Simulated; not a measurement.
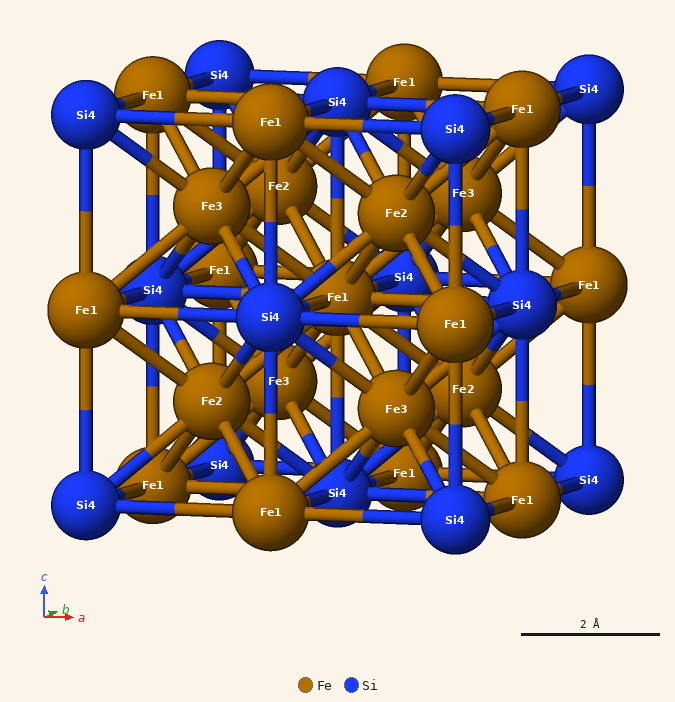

**Figure 1.** The structure (ball-and-stick view of the cell 4 times as large as that of the calculation, set on its symmetry axes, seen slightly off an axis; atoms are numbered from 1 in the order of the input). Near neighbours in the crystal (not all of them lie inside the picture): Fe has 8 Fe at 2.47 Å and 6 Si at 2.85 Å; Fe has 4 Fe at 2.47 Å and 4 Si at 2.47 Å; Si has 14 Fe at 2.47 to 2.85 Å.

**Single-point calculation, with input and output: Fe3Si**

System: Fe3Si (Fm-3m, 4 atoms in the cell).
Method: DFT r2SCAN, scalar-relativistic, plane waves, PAW, spin-polarised.

The structure derives from an entry of the Crystallography Open Database. Figures and captions count atoms from 1; the log counts them from 0 in places.

**Input**
```yaml
crystal:
  lattice:
    - [0.0, 2.8509882702, 2.8509882702]
    - [2.8509882702, 0.0, 2.8509882702]
    - [2.8509882702, 2.8509882702, 0.0]
  atoms:
    - { symbol: Fe, position: [0.5, 0.5, 0.5], spin: 2.94 }
    - { symbol: Fe, position: [0.25, 0.25, 0.25], spin: 2.47 }
    - { symbol: Fe, position: [0.75, 0.75, 0.75], spin: 2.47 }
    - { symbol: Si, position: [0.0, 0.0, 0.0] }
basis:
  ecutwfc: 500
  ecutrho_ratio: 4
kpoints:
  mp_grid: { grid: [12, 12, 12] }
hamiltonian:
  xc: r2scan
scf:
  occupations: { method: gaussian, width: 0.05 }
output:
  forces: true
  stress: true
  eigenvalues: true
  populations: true
magnetization:
  spin_polarized: true
```

Command:
```bash
dft run input.yaml --threads 2 --pin off --max-ram 5120MiB --backend cpu --events-out ev --progress --plain --runs-dir out
```

**What the program printed**
```
Engine: dft, x86_64-unknown-linux-gnu
Pseudopotentials: kind: paw
Pseudopotential: Fe, paw, valence charge 16, recommended cutoff 500 eV (meta_gga), Fe.paw
Pseudopotential: Si, paw, valence charge 4, recommended cutoff 500 eV (meta_gga), Si.paw
Functional definition: r2SCAN
  parameter k0 = 0.174
  parameter k1 = 0.065
  parameter a1 = 4.9479
  exchange = r2scan_x(k0 = k0, k1 = k1, a1 = a1)
  correlation = r2scan_c
Crystal: 4 atoms, lattice volume = 46.346 Å³
Basis set: ecut = 500 eV, 1243 PW (Γ), exchange–correlation on 120×120×120 points (64 copies of the dense FFT grid, shifted against one another)
Bands: 36, of which v1, the nominal top of the filled ones, is band 26 counted from 1 (25 counted from 0)
Symmetry: 48 space group operations
Space group: Fm-3m (ITA 225), of the structure as read, at distance tolerance 3.6e-5 Å
Magnetic group: BNS 225.116 (UNI 1618), of the structure as read, at distance tolerance 3.6e-5 Å
k-points: 72 of 1728
Non-local potential: Fe, projectors of the file, l = 0: 3, l = 1: 2, l = 2: 3, l = 3: 1
Non-local potential: Si, projectors of the file, l = 0: 2, l = 1: 2, l = 2: 2
PAW form: soft (Blöchl's): semilocal exchange-correlation on the pseudo side does not see the compensation charge
PAW frozen core: Fe, regenerated for the run's functional (the file was generated under x = pbe(κ = 0.804, μ = 0.2195149727645171), c = pbe(β = 0.06672455060314922))
PAW frozen core: Si, regenerated for the run's functional (the file was generated under x = pbe(κ = 0.804, μ = 0.2195149727645171), c = pbe(β = 0.06672455060314922))
PAW one-centre angular grid: Fe, 590 points (default); XC on 160 Gauss nodes
PAW one-centre angular grid: Si, 302 points (default); XC on 160 Gauss nodes
Initial density: superposition of atomic densities (chi_scale 0.1, normalization cell)
Starting moments: Σ|m| = 7.88 μB on 3 of 4 sites
Initial wavefunctions: pseudopotential atomic-orbital guess
Functional: x = r2scan, c = r2scan; τ floored in thin density (d = 2e-4 eV/Å³)
SCF iter   1: F=—  HF=-14095.301067 eV  |F-HF|=—  |Δ(HF+E_count)|=         —  Δρ=6.59e-2 (↑2.40e-2 ↓6.59e-2)  dr2=2.14e0  dr2_τ=2.14e-2  dr2_m=2.98e-1  M=7.253 μB ∫|m|=7.675 μB  β_m=1.00  ethr=3.10e-3  ⟨swp⟩=5.7  Hψ=19063  notcnv=0
Mixer restart at iter 1: flushing history
preconditioner: auto → Kerker (q_TF=auto, 2.781 Å⁻¹)  [metal: Δε(μ)=0.006 eV  Ē_g=7.909 eV  σ=0.050 eV  W_gap=0.06  n_scr=14 (ndim 8)  ℏωp=28.9 eV  f_vac=0.000  D(μ)=2.88/eV (n_scr^D=26)]
spin=Collinear: Kerker preconditioning applied to the charge; magnetization (m = ρ↑ − ρ↓) channel mixes plain (no charge-response kernel on spin).
SCF iter   2: F=—  HF=-14095.425620 eV  |F-HF|=—  |Δ(HF+E_count)|=   1.25e-1  Δρ=2.32e-2 (↑1.08e-2 ↓2.32e-2)  dr2=3.22e-1  dr2_τ=7.38e-3  dr2_m=4.41e-2  M=7.147 μB ∫|m|=7.871 μB  β_m=1.00  ethr=3.10e-3  ⟨swp⟩=2.8  Hψ=10168  notcnv=0  defer=351  κ⁻¹=1.0e0(r=1)
SCF iter   3: F=—  HF=-14096.311099 eV  |F-HF|=—  |Δ(HF+E_count)|=   8.85e-1  Δρ=1.04e-2 (↑1.02e-2 ↓1.04e-2)  dr2=2.16e-1  dr2_τ=6.35e-4  dr2_m=3.05e-4  M=7.098 μB ∫|m|=7.937 μB  β_m=1.00  ethr=6.19e-4  ⟨swp⟩=2.3  Hψ=7513  notcnv=0  defer=351  κ⁻¹=2.6e-2(r=2)
SCF iter   4: F=—  HF=-14096.909298 eV  |F-HF|=—  |Δ(HF+E_count)|=         —  Δρ=8.80e-3 (↑8.80e-3 ↓8.66e-3)  dr2=1.74e-1  dr2_τ=2.84e-4  dr2_m=1.68e-3  M=7.087 μB ∫|m|=7.930 μB  β_m=1.00  ethr=4.16e-4  ⟨swp⟩=2.8  Hψ=7240  notcnv=0  defer=351
Mixer restart at iter 4: flushing history
SCF iter   5: F=—  HF=-14097.125809 eV  |F-HF|=—  |Δ(HF+E_count)|=         —  Δρ=8.78e-3 (↑8.07e-3 ↓8.78e-3)  dr2=1.96e-1  dr2_τ=4.06e-4  dr2_m=2.65e-4  M=7.048 μB ∫|m|=7.918 μB  β_m=1.00  ethr=3.35e-4  ⟨swp⟩=2.2  Hψ=6997  notcnv=0  defer=352
Mixer restart at iter 5: flushing history
SCF iter   6: F=—  HF=-14097.314909 eV  |F-HF|=—  |Δ(HF+E_count)|=   1.89e-1  Δρ=7.35e-3 (↑6.42e-3 ↓7.35e-3)  dr2=1.39e-1  dr2_τ=2.80e-4  dr2_m=3.55e-4  M=7.022 μB ∫|m|=7.899 μB  β_m=1.00  ethr=3.35e-4  ⟨swp⟩=2.2  Hψ=6736  notcnv=0  defer=349  κ⁻¹=1.0e0(r=1)
SCF iter   7: F=—  HF=-14097.433525 eV  |F-HF|=—  |Δ(HF+E_count)|=   1.19e-1  Δρ=2.78e-3 (↑2.78e-3 ↓2.49e-3)  dr2=5.07e-3  dr2_τ=1.37e-4  dr2_m=1.66e-4  M=6.902 μB ∫|m|=7.797 μB  β_m=1.00  ethr=2.67e-4  ⟨swp⟩=3.1  Hψ=10982  notcnv=0  defer=349  κ⁻¹=1.9e-3(r=2)
SCF iter   8: F=—  HF=-14097.472551 eV  |F-HF|=—  |Δ(HF+E_count)|=   3.90e-2  Δρ=1.87e-3 (↑1.40e-3 ↓1.87e-3)  dr2=1.51e-3  dr2_τ=5.81e-5  dr2_m=7.44e-5  M=6.913 μB ∫|m|=7.799 μB  β_m=1.00  ethr=9.75e-6  ⟨swp⟩=2.2  Hψ=10993  notcnv=0  defer=339  κ⁻¹=1.0e-3(r=3)
SCF iter   9: F=—  HF=-14097.507804 eV  |F-HF|=—  |Δ(HF+E_count)|=   3.53e-2  Δρ=1.07e-3 (↑8.17e-4 ↓1.07e-3)  dr2=7.90e-4  dr2_τ=1.24e-5  dr2_m=1.29e-5  M=6.937 μB ∫|m|=7.814 μB  β_m=1.00  ethr=2.91e-6  ⟨swp⟩=2.3  Hψ=10194  notcnv=0  defer=339  κ⁻¹=6.2e-4(r=4)
SCF iter  10: F=—  HF=-14097.509469 eV  |F-HF|=—  |Δ(HF+E_count)|=   1.67e-3  Δρ=9.25e-4 (↑6.80e-4 ↓9.25e-4)  dr2=6.00e-4  dr2_τ=9.58e-6  dr2_m=1.04e-5  M=6.941 μB ∫|m|=7.818 μB  β_m=1.00  ethr=1.52e-6  ⟨swp⟩=1.1  Hψ=5205  notcnv=0  defer=339  κ⁻¹=5.6e-5(r=5)
SCF iter  11: F=—  HF=-14097.511149 eV  |F-HF|=—  |Δ(HF+E_count)|=   1.68e-3  Δρ=2.06e-4 (↑1.37e-4 ↓2.06e-4)  dr2=3.11e-5  dr2_τ=9.37e-7  dr2_m=2.91e-6  M=6.954 μB ∫|m|=7.829 μB  β_m=1.00  ethr=1.15e-6  ⟨swp⟩=2.0  Hψ=8249  notcnv=0  defer=339  κ⁻¹=2.5e-5(r=6)
SCF iter  12: F=—  HF=-14097.511229 eV  |F-HF|=—  |Δ(HF+E_count)|=   8.00e-5  Δρ=1.55e-4 (↑1.29e-4 ↓1.55e-4)  dr2=1.96e-5  dr2_τ=1.66e-7  dr2_m=5.90e-7  M=6.957 μB ∫|m|=7.831 μB  β_m=1.00  ethr=5.99e-8  ⟨swp⟩=2.1  Hψ=8752  notcnv=0  defer=339  κ⁻¹=8.4e-6(r=7)
SCF iter  13: F=—  HF=-14097.511222 eV  |F-HF|=—  |Δ(HF+E_count)|=   7.18e-6  Δρ=7.10e-5 (↑7.10e-5 ↓6.94e-5)  dr2=4.95e-6  dr2_τ=3.98e-8  dr2_m=3.24e-8  M=6.956 μB ∫|m|=7.830 μB  β_m=1.00  ethr=3.78e-8  ⟨swp⟩=2.0  Hψ=8149  notcnv=0  defer=339  κ⁻¹=1.8e-6(r=8)
SCF iter  14: F=—  HF=-14097.511234 eV  |F-HF|=—  |Δ(HF+E_count)|=   1.25e-5  Δρ=2.39e-5 (↑2.39e-5 ↓2.08e-5)  dr2=5.92e-7  dr2_τ=4.31e-9  dr2_m=2.57e-8  M=6.956 μB ∫|m|=7.830 μB  β_m=1.00  ethr=9.53e-9  ⟨swp⟩=2.0  Hψ=8808  notcnv=0  defer=339  κ⁻¹=7.7e-7(r=8)
SCF iter  15: F=—  HF=-14097.511236 eV  |F-HF|=—  |Δ(HF+E_count)|=   1.25e-6  Δρ=1.29e-5 (↑1.18e-5 ↓1.29e-5)  dr2=9.06e-8  dr2_τ=1.73e-9  dr2_m=5.15e-9  M=6.957 μB ∫|m|=7.831 μB  β_m=1.00  ethr=1.14e-9  ⟨swp⟩=2.0  Hψ=8921  notcnv=0  defer=339  κ⁻¹=9.9e-6(r=8)
SCF iter  16: F=—  HF=-14097.511236 eV  |F-HF|=—  |Δ(HF+E_count)|=   3.56e-7  Δρ=9.11e-6 (↑6.89e-6 ↓9.11e-6)  dr2=5.21e-8  dr2_τ=8.27e-10  dr2_m=4.08e-9  M=6.957 μB ∫|m|=7.831 μB  β_m=1.00  ethr=1.74e-10  ⟨swp⟩=2.0  Hψ=8920  notcnv=0  defer=339  κ⁻¹=2.9e-6(r=8)
SCF iter  17: F=—  HF=-14097.511236 eV  |F-HF|=—  |Δ(HF+E_count)|=   2.28e-7  Δρ=4.19e-6 (↑3.06e-6 ↓4.19e-6)  dr2=2.03e-8  dr2_τ=1.64e-10  dr2_m=9.32e-10  M=6.957 μB ∫|m|=7.831 μB  β_m=1.00  ethr=1.00e-10  ⟨swp⟩=2.1  Hψ=8978  notcnv=0  defer=339  κ⁻¹=2.8e-6(r=8)
SCF iter  18: F=—  HF=-14097.511236 eV  |F-HF|=—  |Δ(HF+E_count)|=   1.18e-8  Δρ=2.31e-6 (↑2.31e-6 ↓2.18e-6)  dr2=5.73e-9  dr2_τ=8.69e-11  dr2_m=4.45e-11  M=6.957 μB ∫|m|=7.831 μB  β_m=1.00  ethr=3.91e-11  ⟨swp⟩=2.0  Hψ=8409  notcnv=0  defer=339  κ⁻¹=6.9e-7(r=8)
SCF iter  19: F=-14097.511236 eV  HF=-14097.511236 eV  |F-HF|=2.01e-8  |Δ(HF+E_count)|=   2.86e-8  Δρ=5.57e-6 (↑2.20e-6 ↓5.57e-6)  dr2=2.42e-8  dr2_τ=1.75e-10  dr2_m=1.56e-9  M=6.957 μB ∫|m|=7.831 μB  ethr=1.10e-11  ⟨swp⟩=7.2  Hψ=20658  notcnv=0
SCF 1 converged in 19 iterations: F = -14097.511236 eV  dr2 = 2.42e-8
  greatest PAW one-centre occupation: 1.005 electrons in one spin orbital (limit 2), on the Fe atom at site 0 (counted from 0), in its partial waves of l = 1
```

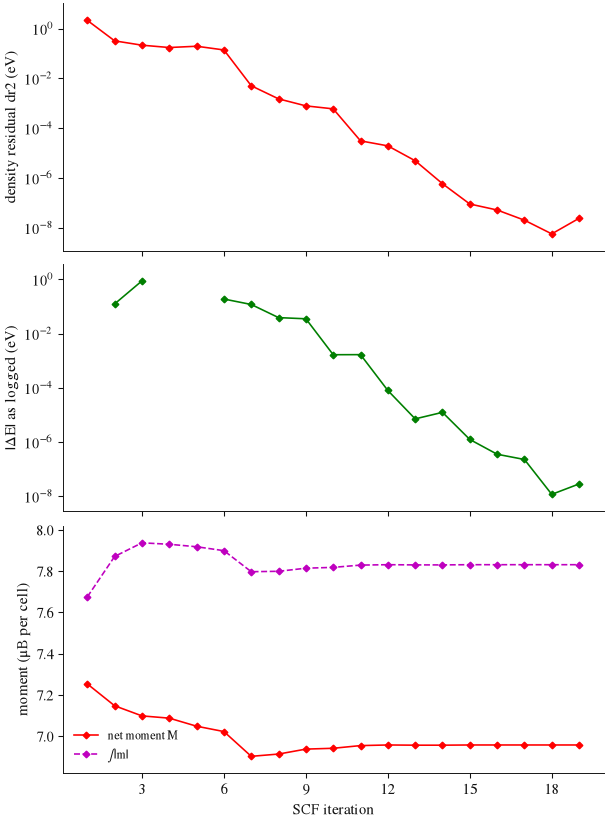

**Figure 2.** Convergence of the self-consistent field: density residual dr2, size of the energy change and magnetic moment against the SCF iteration. The residual comes down, with one marked jump up, by a factor of about 4, at step 19. The net moment goes from 7.3 to 7.0 μB per cell.

```
this state was not tested for a lower state beside it, because the mixer in use, unlike msr1, does not test its closes by its own steps (another_mixer; see scf.mixing.algorithm and scf.lower_state_search)
SCF converged after 19 iterations
Magnetization: 6.9572 μB (29.4786 up, 22.5214 down)
Absolute magnetization: 7.8315 μB (∫|ρ↑−ρ↓|, with the PAW one-centre terms)
Spin contamination: 0.2395 ħ² per cell (⟨S²⟩ above its minimum at these occupations)
Per-site moments (μB) at R_I (Å): [(2.6942332893598446, 1.0184741605024192), (2.324932636917652, 1.0184741605024192), (2.3249326369176515, 1.0184741605024192), (-0.09217800679338424, 1.0184741605024192)]
Free energy (F): -14097.511236 eV
Harris-Foulkes:  -14097.511236 eV  (|F-HF|=2.01e-8)
Internal energy: -14097.508199 eV  (E = F + TS)
E sigma→0 (E₀):  -14097.509717 eV
Entropy (-TS):   -0.003037 eV (-0.759 meV/atom)
Fermi energy:    17.211208 eV
--- Per-component energies (eV) ---
  E_band       = -730.143875
  E_kinetic    = 1096.100961
  E_local      = -7205.598858  (includes V_loc(G=0)·N_el)
  E_nonlocal   = 690.386731
  E_hartree    = 3087.377531
  E_xc         = -392.888147
  E_vxc        = -557.158085  (∫ρ·V_xc dr)
  E_paw        = -4656.408283  (= ΣΔE_a)
  E_vpaw       = -967.282032  (= ΣTr[D̂ρ^β])
  E_aug_tail   = 0.000793  (compensation charges beyond the density's cutoff)
  E_vtau       = 38.646284  (kinetic-family band-sum trace: ∫τ·v_τ [+ j·A + Jᵃ·Aᵃ] dr)
  E_ewald      = -6715.534069
  E_core_change = -0.944858  (= ΣΔE_core)
  E_smearing   = -0.003037  (= −TS)
  E_closure    = 0.000000  (closes the sum)
  Σ components = -14097.511236   (vs F -14097.511236, Δ=0.00e0)
--- Forces (eV/Å), atoms counted from 1 ---
  atom   1  Fe     0.00000000     0.00000000     0.00000000
  atom   2  Fe     0.00000000    -0.00000000    -0.00000000
  atom   3  Fe     0.00000000     0.00000000     0.00000000
  atom   4  Si    -0.00000000     0.00000000    -0.00000000
  max |Σ_I F_I| component: 2.78e-17 eV/Å
--- Stress (GPa, compression-positive) ---
       -6.499516      -0.000000       0.000000
       -0.000000      -6.499516       0.000000
       -0.000000      -0.000000      -6.499516
  P = ⅓ Tr σ = -6.4995 GPa (-64.995 kbar)
--- Band table (eV; the first three rows and the last of 144) ---
  k-point 0 ↑: bands = ["-75.0854", "-74.7074", "-74.6981", "-39.8093", "-39.8093", "-39.8093", "-39.4442", "-39.4442", "-39.4442", "-39.3700", "-39.3700", "-39.3700", "5.2778", "12.0638", "12.0638", "12.2268", "12.2268", "12.2268", "13.6185", "13.6185", "13.6185", "15.1443", "15.1443", "15.4667", "15.4667", "15.4667", "15.6495", "15.6495", "20.7243", "20.8040", "20.8040", "20.8040", "22.3531", "22.3531", "22.3531", "25.9836"]
  k-point 1 ↑: bands = ["-75.0851", "-74.7074", "-74.6983", "-39.8101", "-39.8101", "-39.8095", "-39.4428", "-39.4428", "-39.4410", "-39.3732", "-39.3706", "-39.3706", "5.3746", "11.9601", "11.9601", "12.1459", "12.3970", "12.3970", "13.6066", "13.6066", "13.6115", "15.1334", "15.1334", "15.3485", "15.3657", "15.3657", "15.7002", "15.7002", "19.9457", "20.6962", "20.6962", "21.2149", "22.4147", "22.4619", "22.4619", "25.6815"]
  k-point 2 ↑: bands = ["-75.0843", "-74.7074", "-74.6990", "-39.8123", "-39.8123", "-39.8098", "-39.4388", "-39.4388", "-39.4326", "-39.3821", "-39.3725", "-39.3725", "5.6591", "11.8689", "11.8689", "11.9145", "12.6732", "12.6732", "13.5352", "13.5788", "13.5788", "15.0717", "15.0717", "15.0950", "15.2099", "15.2099", "15.7438", "15.7438", "18.9570", "20.4876", "20.4876", "21.0455", "22.5323", "22.5323", "23.0643", "25.4400"]
  k-point 71 ↓: bands = ["-71.1913", "-71.1913", "-70.8933", "-36.0569", "-35.9852", "-35.9852", "-35.9846", "-35.8984", "-35.8983", "-35.6169", "-35.6169", "-35.5879", "8.1795", "11.3632", "11.3632", "12.3013", "14.6832", "15.6473", "15.6473", "16.0000", "16.6425", "16.6917", "16.6917", "17.6169", "18.5859", "18.5859", "19.1425", "19.1665", "19.4101", "19.6291", "19.6291", "23.9550", "25.0197", "25.4568", "25.4568", "29.7795"]
--- Löwdin populations: 4 sites ---
  site symbol       q [e]    m [muB]
     0     Fe     15.5447     2.7092
     1     Fe     15.5991     2.3429
     2     Fe     15.5991     2.3429
     3     Si      4.5777    -0.1868
  spilling = 0.013067 (of n_electrons = 52.000000)
```

**File populations.tsv**
```
# site	symbol	l	j	q_up	q_dn
# orbitals = lowdin
# n_electrons = 52.000000
# spilling = 0.013067
0	Fe	0_3S	-	0.991126	0.991607
0	Fe	0_4S	-	0.353609	0.404522
0	Fe	1_3P	-	2.998083	2.997412
0	Fe	2_3D	-	4.784160	2.024189
1	Fe	0_3S	-	0.988987	0.989689
1	Fe	0_4S	-	0.317060	0.328130
1	Fe	1_3P	-	2.997361	2.997491
1	Fe	2_3D	-	4.667604	2.312769
2	Fe	0_3S	-	0.988987	0.989689
2	Fe	0_4S	-	0.317060	0.328130
2	Fe	1_3P	-	2.997361	2.997491
2	Fe	2_3D	-	4.667604	2.312769
3	Si	0_3S	-	0.670045	0.663514
3	Si	1_3P	-	1.525371	1.718722
```

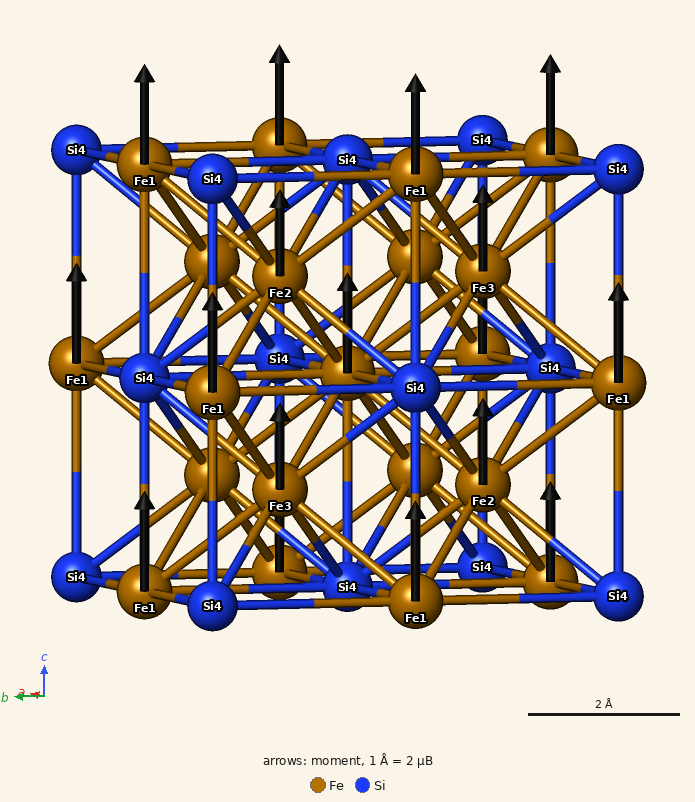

**Figure 3.** Magnetic moments of the sites as black arrows (ball-and-stick view of the cell 4 times as large as that of the calculation, set on its symmetry axes, seen at an oblique angle; atoms are numbered from 1 in the order of the input); small moments hardly show. The run is collinear, so the axis drawn is arbitrary. Site moments: Fe1 (2.69 μB); Fe2, Fe3 (2.32 μB); Si4 (−0.09 μB). They are counted near the atoms and needn't add up to the moment of the cell.

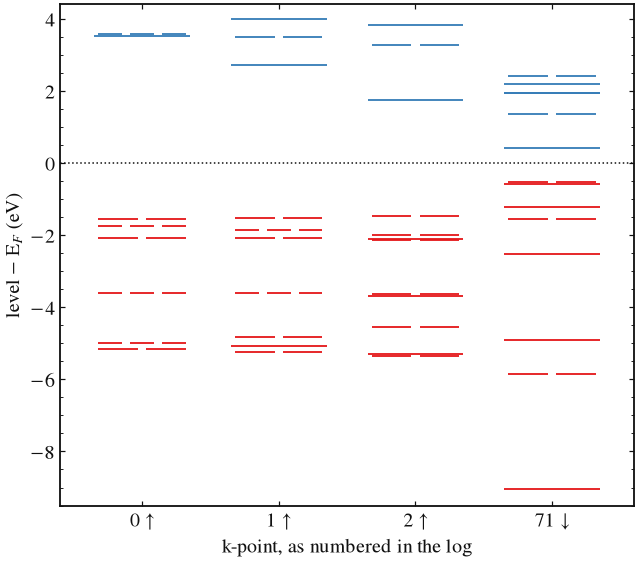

**Figure 4.** Kohn–Sham levels near the Fermi level (dotted) at the few k-points that the log prints; levels within 0.02 eV of each other stand side by side. The system is metallic on the full mesh.

**Summary**

```tsv
quantity	value
outcome	converged
space group (tolerance 0.01 Å)	Fm-3m (225)
electrons treated	52
free energy	−14097.5112 eV
Fermi energy	17.211 eV
gap on the k-point mesh	none (metallic)
net moment of the cell	6.96 μB
integrated absolute moment	7.83 μB
pressure	−6.50 GPa
largest force (length of the vector)	under 0.001 eV/Å
hardware	2 threads of Intel Xeon @ 2.50GHz (Skylake/Cascade Lake), 189 GiB of memory available, shared host
wall time	61 s (CPU time 1.9 min)
peak memory	0.69 GiB
```

**Remarks**

The program warns: the state was not tested for a lower one. The cell is under a tension of 6.5 GPa at this level, so it is not at its equilibrium volume.
